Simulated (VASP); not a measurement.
## MnO2: pressure against volume, fitted and tested on a withheld row

System: MnO2, 2 Mn and 4 O in the cell, space group P4_2/mnm. From the study “A VASP study of MnO2 (PBE + U): structure first, properties next”.

Method: PBE, DFT+U (Mn d 1 eV), spin-polarised from a ferromagnetic start; plane waves and PAW (Mn_pv, O) (VASP 6.6.1). Settings shared by all rows: PAW datasets (Mn_pv, O), PAW release PBE 64, 5×5×7 k-mesh, ENCUT 520 eV, ISMEAR 0, SIGMA 0.05 eV, starting moments 2.799 2.799 0.054 0.054 0.054 0.054 μB. The run is spin-polarised, with a total moment of 6.00 μB a cell. Semilocal functionals usually underestimate gaps. Only the typed magnetic starts were tried, so the magnetic ground state may differ and with it the other results. Only ferromagnetic starts were used, while the crystal orders antiferromagnetically, so what depends on the order belongs to another state. No search among competing phases was made, and a listed structure need not be the one stable at ambient conditions. All values are for a static lattice at zero temperature.

Each row is one run; the cell is scaled evenly and the fractional positions agree within 0.0002.

Results; the value marked ? is withheld:

```
volume (Å³/atom)  pressure (GPa)
          8.9891           16.57
          9.1804               ?
          9.3716            4.94
          9.5629            0.16
          9.7542           -4.22
          9.9454           -8.11
          10.137          -11.56
```

Q: Fit the rows given and predict the pressure at volume = 9.1804 Å³/atom.

**Law.** The bulk modulus is B = −dP/d ln V, and it changes with volume, so the pressure is fitted as a parabola in u = ln(V/9.5629). In symbols, P = c0 + c1 u + c2 u², with pressure in GPa.

**Fit.** Least squares on 6 rows gives c0 = 0.12097, c1 = -231.691 and c2 = 545.572.

| volume (Å³/atom) | u | computed | fit | computed − fit |
| --- | --- | --- | --- | --- |
| 8.9891 | -0.061878 | 16.57 | 16.547 | 0.023 |
| 9.3716 | -0.020207 | 4.94 | 5.026 | -0.086 |
| 9.5629 | 0 | 0.16 | 0.121 | 0.039 |
| 9.7542 | 0.019807 | -4.22 | -4.254 | 0.034 |
| 9.9454 | 0.039219 | -8.11 | -8.127 | 0.017 |
| 10.137 | 0.058301 | -11.56 | -11.532 | -0.028 |

At V = 9.5629, where u = 0, the slope gives B = −dP/d ln V = 232 GPa. The fit crosses zero pressure at u = 5.2e-4, V = 9.568 Å³/atom.

Shape and fractional positions are held, so this modulus can lie above that of a cell free to relax.

**Prediction.** At volume = 9.1804 Å³/atom, u = -0.04082, so the law predicts 10.488 GPa. The computed value is 10.43 GPa, 0.058 below the prediction (0.6 % of it). The row lies between fitted rows, so this is an interpolation. The miss is 1.3 times the rms residual of the fit, 0.044.

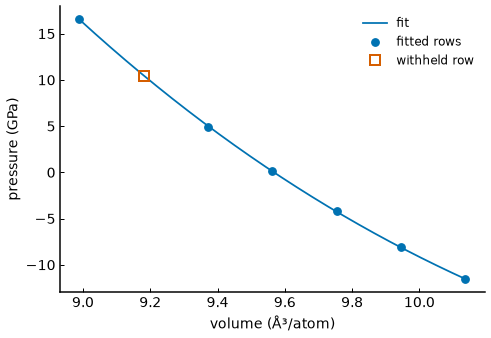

The rows, the fitted law and the withheld row.

Wall times in the study that this comes from, which may hold more runs than are used here (VASP, SCF, PBE+U, spin-polarised, MnO2, 6 atoms, k-mesh 5×5×7, cutoff 520 eV): 6 runs, 38 to 50 s each, on 2 MPI ranks of AMD EPYC 7R43 (Zen 3), shared host.

[Lines on the potential files, build, host, timing and source positions are cut from VASP's logs without a mark.]

[Logs are printed without paths, hosts, clocks, repeated set-up lines and the standing remarks that a program may print on its own settings, such as how far it seeks lower states.]

[Hosts, paths, dates, database ids (printed as entryN), source tags and the programs' standing remarks are cut or masked in the printed files.]

[A measured line is paired with the nearest computed mode of its activity, which favours agreement.]

[In band tables of VASP the shares of atoms and orbitals are scaled to a sum of 1 inside the atoms' spheres.]
